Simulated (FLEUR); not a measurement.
# Collinear magnetic orders of Mn3GaC with FLEUR, part 3 of 4

Does Mn3GaC prefer parallel or opposed moments?

FLEUR MaX-R8.1; PBE; all-electron FLAPW, Dirac cores, scalar-relativistic bands.

So far. Step 2 (Order 1, typed as ferro +++): After 38 cycles the largest moment stands at 2.00 μB.

**5. Start 4: antiferro q=(0,0,1/2) +--++-**

An opposed order shows whether neighbours prefer unlike signs.

This order needs a doubled cell of 10 atoms. The mesh is halved along the doubled vector, so that both cells sample the same points. The k list default-1 (kpts.xml, not shown) is a Γ-centred 8×8×4 mesh.

inp.xml reads:

```
<?xml version="1.0" encoding="UTF-8" standalone="no"?>
<fleurInput fleurInputVersion="0.39">
   <comment>
      Mn3GaC
   </comment>
   <calculationSetup>
      <cutoffs Kmax="4.4" Gmax="13.2" GmaxXC="13.2" numbands="0"/>
      <scfLoop itmax="90" minDistance="0.00002" maxIterBroyd="15" imix="Anderson" alpha="0.05" precondParam="0.0" spinf="2.0" sdNocoIR="T"/>
      <coreElectrons ctail="T" frcor="F" kcrel="0" coretail_lmax="0"/>
      <xcFunctional name="pbe" relativisticCorrections="F"/>
      <magnetism jspins="2"/>
      <soc l_soc="F" theta="0.0" phi="0.0" spav="F"/>
      <expertModes spex="0" secvar="F"/>
      <geometryOptimization l_f="F" forcealpha="1.0" forcemix="BFGS" epsdisp="0.00001" epsforce="0.00001"/>
      <ldaU l_linMix="F" mixParam="0.05" spinf="1.0"/>
   </calculationSetup>
   <cell>
      <bzIntegration valenceElectrons="124.0" mode="hist" fermiSmearingEnergy="0.00183747">
         <kPointListSelection listName="default-1"/>
         <xi:include xmlns:xi="http://www.w3.org/2001/XInclude" href="kpts.xml"> </xi:include>
      </bzIntegration>
      <xi:include xmlns:xi="http://www.w3.org/2001/XInclude" href="sym.xml"> </xi:include>
      <bulkLattice scale="1.0">
         <bravaisMatrix>
            <row-1>    7.3623729814415997     0.0000000000000000     0.0000000000000000</row-1>
            <row-2>    0.0000000000000000     7.3623729814415997     0.0000000000000000</row-2>
            <row-3>    0.0000000000000000     0.0000000000000000    14.7247459628831994</row-3>
         </bravaisMatrix>
      </bulkLattice>
   </cell>
   <atomSpecies>
      <species name="Manganese 3.502" element="Mn" atomicNumber="25">
         <mtSphere radius="2.29" gridPoints="757" logIncrement="0.016"/>
         <atomicCutoffs lmax="8" lnonsphr="6"/>
         <electronConfig flipSpins="F">
            <coreConfig>(1s1/2) (2s1/2) (2p1/2) (2p3/2)</coreConfig>
            <valenceConfig>(3s1/2) (3p1/2) (3p3/2) (4s1/2) (3d3/2) (3d5/2)</valenceConfig>
            <stateOccupation state="(3d3/2)" spinUp="1.251" spinDown="0.749"/>
            <stateOccupation state="(3d5/2)" spinUp="3.0" spinDown="0.0"/>
         </electronConfig>
         <energyParameters s="4" p="4" d="3" f="4"/>
         <lo type="SCLO" l="0" n="3" eDeriv="0"/>
         <lo type="SCLO" l="1" n="3" eDeriv="0"/>
      </species>
      <species name="Manganese -3.502" element="Mn" atomicNumber="25">
         <mtSphere radius="2.29" gridPoints="757" logIncrement="0.016"/>
         <atomicCutoffs lmax="8" lnonsphr="6"/>
         <electronConfig flipSpins="F">
            <coreConfig>(1s1/2) (2s1/2) (2p1/2) (2p3/2)</coreConfig>
            <valenceConfig>(3s1/2) (3p1/2) (3p3/2) (4s1/2) (3d3/2) (3d5/2)</valenceConfig>
            <stateOccupation state="(3d3/2)" spinUp="0.749" spinDown="1.251"/>
            <stateOccupation state="(3d5/2)" spinUp="0.0" spinDown="3.0"/>
         </electronConfig>
         <energyParameters s="4" p="4" d="3" f="4"/>
         <lo type="SCLO" l="0" n="3" eDeriv="0"/>
         <lo type="SCLO" l="1" n="3" eDeriv="0"/>
      </species>
      <species name="Gallium (Ga)" element="Ga" atomicNumber="31">
         <mtSphere radius="2.78" gridPoints="919" logIncrement="0.014"/>
         <atomicCutoffs lmax="10" lnonsphr="8"/>
         <electronConfig flipSpins="F">
            <coreConfig>(1s1/2) (2s1/2) (2p1/2) (2p3/2) (3s1/2) (3p1/2) (3p3/2)</coreConfig>
            <valenceConfig>(4s1/2) (3d3/2) (3d5/2) (4p1/2) (4p3/2)</valenceConfig>
            <stateOccupation state="(4p1/2)" spinUp="0.166667" spinDown="0.166667"/>
            <stateOccupation state="(4p3/2)" spinUp="0.333333" spinDown="0.333333"/>
         </electronConfig>
         <energyParameters s="4" p="4" d="3" f="4"/>
      </species>
      <species name="Carbon (C)" element="C" atomicNumber="6">
         <mtSphere radius="1.3" gridPoints="431" logIncrement="0.024"/>
         <atomicCutoffs lmax="6" lnonsphr="4"/>
         <electronConfig flipSpins="F">
            <coreConfig>(1s1/2)</coreConfig>
            <valenceConfig>(2s1/2) (2p1/2) (2p3/2)</valenceConfig>
            <stateOccupation state="(2p1/2)" spinUp="0.333333" spinDown="0.333333"/>
            <stateOccupation state="(2p3/2)" spinUp="0.666667" spinDown="0.666667"/>
         </electronConfig>
         <energyParameters s="2" p="2" d="3" f="4"/>
      </species>
   </atomSpecies>
   <atomGroups>
      <atomGroup species="Manganese 3.502">
         <relPos label="                   1">.0000000000 1.000/2.000 1.000/4.000</relPos>
         <relPos label="                   4">1.000/2.000 .0000000000 -1.000/4.000</relPos>
         <force calculate="T" relaxXYZ="TTT"/>
      </atomGroup>
      <atomGroup species="Manganese -3.502">
         <relPos label="                   2">.0000000000 1.000/2.000 -1.000/4.000</relPos>
         <relPos label="                   3">1.000/2.000 .0000000000 1.000/4.000</relPos>
         <force calculate="T" relaxXYZ="TTT"/>
      </atomGroup>
      <atomGroup species="Manganese 3.502">
         <relPos label="                   5">1.000/2.000 1.000/2.000 .0000000000</relPos>
         <force calculate="T" relaxXYZ="TTT"/>
      </atomGroup>
      <atomGroup species="Manganese -3.502">
         <relPos label="                   6">1.000/2.000 1.000/2.000 1.000/2.000</relPos>
         <force calculate="T" relaxXYZ="TTT"/>
      </atomGroup>
      <atomGroup species="Gallium (Ga)">
         <relPos label="                   7">.0000000000 .0000000000 .0000000000</relPos>
         <force calculate="T" relaxXYZ="TTT"/>
      </atomGroup>
      <atomGroup species="Gallium (Ga)">
         <relPos label="                   8">.0000000000 .0000000000 1.000/2.000</relPos>
         <force calculate="T" relaxXYZ="TTT"/>
      </atomGroup>
      <atomGroup species="Carbon (C)">
         <relPos label="                   9">1.000/2.000 1.000/2.000 1.000/4.000</relPos>
         <relPos label="                  10">1.000/2.000 1.000/2.000 -1.000/4.000</relPos>
         <force calculate="T" relaxXYZ="TTT"/>
      </atomGroup>
   </atomGroups>
   <output dos="F" band="F" slice="F">
      <bandDOS minEnergy="-.5*Htr" maxEnergy="0.5*Htr" sigma="0.015" storeEVData="T"/>
      <plotting iplot="0" polar="F">
         <plot TwoD="T" vec1="  1.0  0.0  0.0" vec2="  0.0  1.0  0.0" vec3="  0.0  0.0  1.0" zero="  0.0  0.0  0.0" file="plot"/>
      </plotting>
      <moessbauerParams electricFieldGradient="F" isomerShift="F" coreHyperfine="F" valenceHyperfine="F"/>
   </output>
</fleurInput>
```

crystal.txt reads:

```
Mn3GaC
&input film=F cartesian=F /
3.89600000000  0.00000000000  0.00000000000
0.00000000000  3.89600000000  0.00000000000
0.00000000000  0.00000000000  7.79200000000
1.8897261246
1.0 1.0 1.0

10
25 0.00000000000  0.50000000000  0.25000000000 : 3.502
25 0.00000000000  0.50000000000  0.75000000000 : -3.502
25 0.50000000000  0.00000000000  0.25000000000 : -3.502
25 0.50000000000  0.00000000000  0.75000000000 : 3.502
25 0.50000000000  0.50000000000  0.00000000000 : 3.502
25 0.50000000000  0.50000000000  0.50000000000 : -3.502
31 0.00000000000  0.00000000000  0.00000000000
31 0.00000000000  0.00000000000  0.50000000000
6 0.50000000000  0.50000000000  0.25000000000
6 0.50000000000  0.50000000000  0.75000000000

&kpt div1=8 div2=8 div3=4 gamma=T /
```

Command:

```sh
OMP_NUM_THREADS=1 inpgen -f crystal.txt > inpgen.log  # inp.xml is then edited as shown
OMP_NUM_THREADS=1 mpirun -n 8 fleur_MPI > fleur.log
```

The program printed:

```text
[banner, memory and clock lines left out]
Welcome to FLEUR        (www.flapw.de)
      MaX-Release 8.1          (www.max-centre.eu)

 ========== k-point set info ==========
 Selected k-point list: default-1
 k-point list type: mesh
 0 x 0 x 0
 Number of k points: 48

 [... set-up left out ...]
 Iteration:     1   Distance:      22.72462985 me/bohr^3
 Iteration:     2   Distance:      19.01473770 me/bohr^3
 Iteration:     3   Distance:      11.21434698 me/bohr^3
 Iteration:     4   Distance:      10.91873258 me/bohr^3
 Iteration:     5   Distance:       8.70305450 me/bohr^3
[...]
<sumOfEigenvalues value="    -6272.5294018355">
               <coreElectrons value="-6210.0316649914"/>
               <valenceElectrons value="-62.4977368441"/>
            </sumOfEigenvalues>
         [... left out ...]
            <freeEnergy value="-10916.4026476239"/>
            <extrapolationTo0K value="-10916.4011932116"/>
         </totalEnergy>
         <densityConvergence units="me/bohr^3">
            <chargeDensity spin="1" distance="0.2750795333"/>
            <chargeDensity spin="2" distance="0.3086980141"/>
            <overallChargeDensity distance="0.2807036552"/>
            <spinDensity distance="0.5129638242"/>
         </densityConvergence>
      </iteration>
```

It took 10 min on 8 MPI ranks of Intel Xeon Platinum 8488C (Sapphire Rapids), shared host; peak memory 1.6 GiB.

The run was cut off at its time limit.

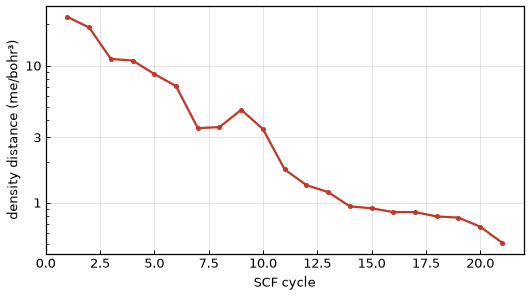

Distance of input and output densities by cycle.

After 21 cycles the density distance stands at 0.51 me/bohr³, still falling.

**6. Order 5, typed as antiferro q=(1/2,1/2,1/2) +-+-+-**

Another pattern of signs weighs the neighbour shells otherwise.

The cell is doubled to 10 atoms to hold this order. The mesh is halved along the doubled vector, so that both cells sample the same points. The k list default-1 (kpts.xml, not shown) is a Γ-centred 4×8×8 mesh.

inp.xml: that of step 5 with these lines changed.

```diff
@@ -24,5 +24,5 @@
          <bravaisMatrix>
-            <row-1>    7.3623729814415997     0.0000000000000000     0.0000000000000000</row-1>
-            <row-2>    0.0000000000000000     7.3623729814415997     0.0000000000000000</row-2>
-            <row-3>    0.0000000000000000     0.0000000000000000    14.7247459628831994</row-3>
+            <row-1>   14.7247459628831994     0.0000000000000000     0.0000000000000000</row-1>
+            <row-2>    7.3623729814415997     7.3623729814415997     0.0000000000000000</row-2>
+            <row-3>    7.3623729814415997     0.0000000000000000     7.3623729814415997</row-3>
          </bravaisMatrix>
@@ -82,4 +82,3 @@
       <atomGroup species="Manganese 3.502">
-         <relPos label="                   1">.0000000000 1.000/2.000 1.000/4.000</relPos>
-         <relPos label="                   4">1.000/2.000 .0000000000 -1.000/4.000</relPos>
+         <relPos label="                   1">1.000/2.000 1.000/2.000 1.000/2.000</relPos>
          <force calculate="T" relaxXYZ="TTT"/>
@@ -87,4 +86,3 @@
       <atomGroup species="Manganese -3.502">
-         <relPos label="                   2">.0000000000 1.000/2.000 -1.000/4.000</relPos>
-         <relPos label="                   3">1.000/2.000 .0000000000 1.000/4.000</relPos>
+         <relPos label="                   2">.0000000000 1.000/2.000 1.000/2.000</relPos>
          <force calculate="T" relaxXYZ="TTT"/>
@@ -92,3 +90,4 @@
       <atomGroup species="Manganese 3.502">
-         <relPos label="                   5">1.000/2.000 1.000/2.000 .0000000000</relPos>
+         <relPos label="                   3">.0000000000 .0000000000 1.000/2.000</relPos>
+         <relPos label="                   5">.0000000000 1.000/2.000 .0000000000</relPos>
          <force calculate="T" relaxXYZ="TTT"/>
@@ -96,3 +95,4 @@
       <atomGroup species="Manganese -3.502">
-         <relPos label="                   6">1.000/2.000 1.000/2.000 1.000/2.000</relPos>
+         <relPos label="                   4">1.000/2.000 .0000000000 1.000/2.000</relPos>
+         <relPos label="                   6">1.000/2.000 1.000/2.000 .0000000000</relPos>
          <force calculate="T" relaxXYZ="TTT"/>
@@ -104,3 +104,3 @@
       <atomGroup species="Gallium (Ga)">
-         <relPos label="                   8">.0000000000 .0000000000 1.000/2.000</relPos>
+         <relPos label="                   8">1.000/2.000 .0000000000 .0000000000</relPos>
          <force calculate="T" relaxXYZ="TTT"/>
@@ -108,4 +108,4 @@
       <atomGroup species="Carbon (C)">
-         <relPos label="                   9">1.000/2.000 1.000/2.000 1.000/4.000</relPos>
-         <relPos label="                  10">1.000/2.000 1.000/2.000 -1.000/4.000</relPos>
+         <relPos label="                   9">-1.000/4.000 1.000/2.000 1.000/2.000</relPos>
+         <relPos label="                  10">1.000/4.000 1.000/2.000 1.000/2.000</relPos>
          <force calculate="T" relaxXYZ="TTT"/>
```

crystal.txt reads:

```
Mn3GaC
&input film=F cartesian=F /
7.79200000000  0.00000000000  0.00000000000
3.89600000000  3.89600000000  0.00000000000
3.89600000000  0.00000000000  3.89600000000
1.8897261246
1.0 1.0 1.0

10
25 0.50000000000  0.50000000000  0.50000000000 : 3.502
25 0.00000000000  0.50000000000  0.50000000000 : -3.502
25 0.00000000000  0.00000000000  0.50000000000 : 3.502
25 0.50000000000  0.00000000000  0.50000000000 : -3.502
25 0.00000000000  0.50000000000  0.00000000000 : 3.502
25 0.50000000000  0.50000000000  0.00000000000 : -3.502
31 0.00000000000  0.00000000000  0.00000000000
31 0.50000000000  0.00000000000  0.00000000000
6 0.75000000000  0.50000000000  0.50000000000
6 0.25000000000  0.50000000000  0.50000000000

&kpt div1=4 div2=8 div3=8 gamma=T /
```

The program printed:

```text
[banner, memory and clock lines left out]
Welcome to FLEUR        (www.flapw.de)
      MaX-Release 8.1          (www.max-centre.eu)

 ========== k-point set info ==========
 Selected k-point list: default-1
 k-point list type: mesh
 0 x 0 x 0
 Number of k points: 80

 [... set-up left out ...]
 Iteration:     1   Distance:      22.83445639 me/bohr^3
 Iteration:     2   Distance:      19.23290837 me/bohr^3
 Iteration:     3   Distance:      11.69236354 me/bohr^3
 Iteration:     4   Distance:      11.23364450 me/bohr^3
 Iteration:     5   Distance:       8.76911785 me/bohr^3
[...]
<sumOfEigenvalues value="    -6273.0908163613">
               <coreElectrons value="-6210.3150964094"/>
               <valenceElectrons value="-62.7757199519"/>
            </sumOfEigenvalues>
         [... left out ...]
            <freeEnergy value="-10916.4069355189"/>
            <extrapolationTo0K value="-10916.4053388622"/>
         </totalEnergy>
         <densityConvergence units="me/bohr^3">
            <chargeDensity spin="1" distance="0.2175893091"/>
            <chargeDensity spin="2" distance="0.2153762195"/>
            <overallChargeDensity distance="0.2564232530"/>
            <spinDensity distance="0.3488712686"/>
         </densityConvergence>
      </iteration>
```

Wall time 9.7 min (8 MPI ranks); peak memory 1.8 GiB.

The run was cut off at its time limit.

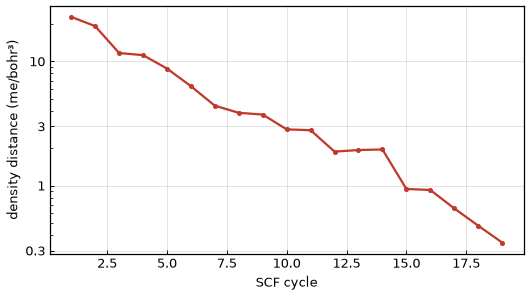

Distance of input and output densities by cycle.

After 19 cycles the density distance stands at 0.35 me/bohr³, still falling.

**7. Order 6, typed as ferri ++-**

Another pattern of signs weighs the neighbour shells otherwise.

The k list default-1 (kpts.xml, not shown) is a Γ-centred 8×8×8 mesh.

inp.xml: that of step 6 with these lines changed.

```diff
@@ -17,3 +17,3 @@
    <cell>
-      <bzIntegration valenceElectrons="124.0" mode="hist" fermiSmearingEnergy="0.00183747">
+      <bzIntegration valenceElectrons="62.0" mode="hist" fermiSmearingEnergy="0.00183747">
          <kPointListSelection listName="default-1"/>
@@ -24,5 +24,5 @@
          <bravaisMatrix>
-            <row-1>   14.7247459628831994     0.0000000000000000     0.0000000000000000</row-1>
-            <row-2>    7.3623729814415997     7.3623729814415997     0.0000000000000000</row-2>
-            <row-3>    7.3623729814415997     0.0000000000000000     7.3623729814415997</row-3>
+            <row-1>    7.3623729814415997     0.0000000000000000     0.0000000000000000</row-1>
+            <row-2>    0.0000000000000000     7.3623729814415997     0.0000000000000000</row-2>
+            <row-3>    0.0000000000000000     0.0000000000000000     7.3623729814415997</row-3>
          </bravaisMatrix>
@@ -82,3 +82,4 @@
       <atomGroup species="Manganese 3.502">
-         <relPos label="                   1">1.000/2.000 1.000/2.000 1.000/2.000</relPos>
+         <relPos label="                   1">.0000000000 1.000/2.000 1.000/2.000</relPos>
+         <relPos label="                   2">1.000/2.000 .0000000000 1.000/2.000</relPos>
          <force calculate="T" relaxXYZ="TTT"/>
@@ -86,13 +87,3 @@
       <atomGroup species="Manganese -3.502">
-         <relPos label="                   2">.0000000000 1.000/2.000 1.000/2.000</relPos>
-         <force calculate="T" relaxXYZ="TTT"/>
-      </atomGroup>
-      <atomGroup species="Manganese 3.502">
-         <relPos label="                   3">.0000000000 .0000000000 1.000/2.000</relPos>
-         <relPos label="                   5">.0000000000 1.000/2.000 .0000000000</relPos>
-         <force calculate="T" relaxXYZ="TTT"/>
-      </atomGroup>
-      <atomGroup species="Manganese -3.502">
-         <relPos label="                   4">1.000/2.000 .0000000000 1.000/2.000</relPos>
-         <relPos label="                   6">1.000/2.000 1.000/2.000 .0000000000</relPos>
+         <relPos label="                   3">1.000/2.000 1.000/2.000 .0000000000</relPos>
          <force calculate="T" relaxXYZ="TTT"/>
@@ -100,7 +91,3 @@
       <atomGroup species="Gallium (Ga)">
-         <relPos label="                   7">.0000000000 .0000000000 .0000000000</relPos>
-         <force calculate="T" relaxXYZ="TTT"/>
-      </atomGroup>
-      <atomGroup species="Gallium (Ga)">
-         <relPos label="                   8">1.000/2.000 .0000000000 .0000000000</relPos>
+         <relPos label="                   4">.0000000000 .0000000000 .0000000000</relPos>
          <force calculate="T" relaxXYZ="TTT"/>
@@ -108,4 +95,3 @@
       <atomGroup species="Carbon (C)">
-         <relPos label="                   9">-1.000/4.000 1.000/2.000 1.000/2.000</relPos>
-         <relPos label="                  10">1.000/4.000 1.000/2.000 1.000/2.000</relPos>
+         <relPos label="                   5">1.000/2.000 1.000/2.000 1.000/2.000</relPos>
          <force calculate="T" relaxXYZ="TTT"/>
```

crystal.txt reads:

```
Mn3GaC
&input film=F cartesian=F /
3.89600000000  0.00000000000  0.00000000000
0.00000000000  3.89600000000  0.00000000000
0.00000000000  0.00000000000  3.89600000000
1.8897261246
1.0 1.0 1.0

5
25 0.00000000000  0.50000000000  0.50000000000 : 3.502
25 0.50000000000  0.00000000000  0.50000000000 : 3.502
25 0.50000000000  0.50000000000  0.00000000000 : -3.502
31 0.00000000000  0.00000000000  0.00000000000
6 0.50000000000  0.50000000000  0.50000000000

&kpt div1=8 div2=8 div3=8 gamma=T /
```

The program printed:

```text
[banner, memory and clock lines left out]
Welcome to FLEUR        (www.flapw.de)
      MaX-Release 8.1          (www.max-centre.eu)

 ========== k-point set info ==========
 Selected k-point list: default-1
 k-point list type: mesh
 0 x 0 x 0
 Number of k points: 80

 [... set-up left out ...]
 Iteration:     1   Distance:      23.26016191 me/bohr^3
 Iteration:     2   Distance:      19.48444478 me/bohr^3
 Iteration:     3   Distance:      10.35619785 me/bohr^3
 Iteration:     4   Distance:       9.99500353 me/bohr^3
 Iteration:     5   Distance:       8.71300145 me/bohr^3
[...]
<sumOfEigenvalues value="    -3136.5509833171">
               <coreElectrons value="-3105.1715437203"/>
               <valenceElectrons value="-31.3794395967"/>
            </sumOfEigenvalues>
         [... left out ...]
            <freeEnergy value="-5458.2015223153"/>
            <extrapolationTo0K value="-5458.2009432083"/>
         </totalEnergy>
         <densityConvergence units="me/bohr^3">
            <chargeDensity spin="1" distance="0.0000105547"/>
            <chargeDensity spin="2" distance="0.0000091003"/>
            <overallChargeDensity distance="0.0000056576"/>
            <spinDensity distance="0.0000188792"/>
         </densityConvergence>
      </iteration>
```

The job ended after 3.7 min (8 MPI ranks; peak memory 0.76 GiB).

Read from the output:

```
free energy                                                       : -148525.2298 eV
program's band gap on this mesh (in a metal only a level spacing) : 0.005097 eV
magnetization                                                     : 0.6139 μB
final state                                                       : ferrimagnetic
largest moment                                                    : 2.460 μB
```

It lies 16.8 meV a seeded atom over the first start, and its largest moment is 2.46 μB against 2.00 μB.

(Part 3 of 4 ends here.)

[Logs and program files are shortened in this print: banners, set-up blocks, solver, clock and traceback lines can be left out without a mark of their own.]

[Logs are printed without paths, hosts, clocks, repeated set-up lines and the standing remarks that a program may print on its own settings, such as how far it seeks lower states.]

[Hosts, paths, dates, database ids (printed as entryN), source tags and the programs' standing remarks are cut or masked in the printed files.]

[Where a cell is said to come from a database of computed structures, the database is the Materials Project.]
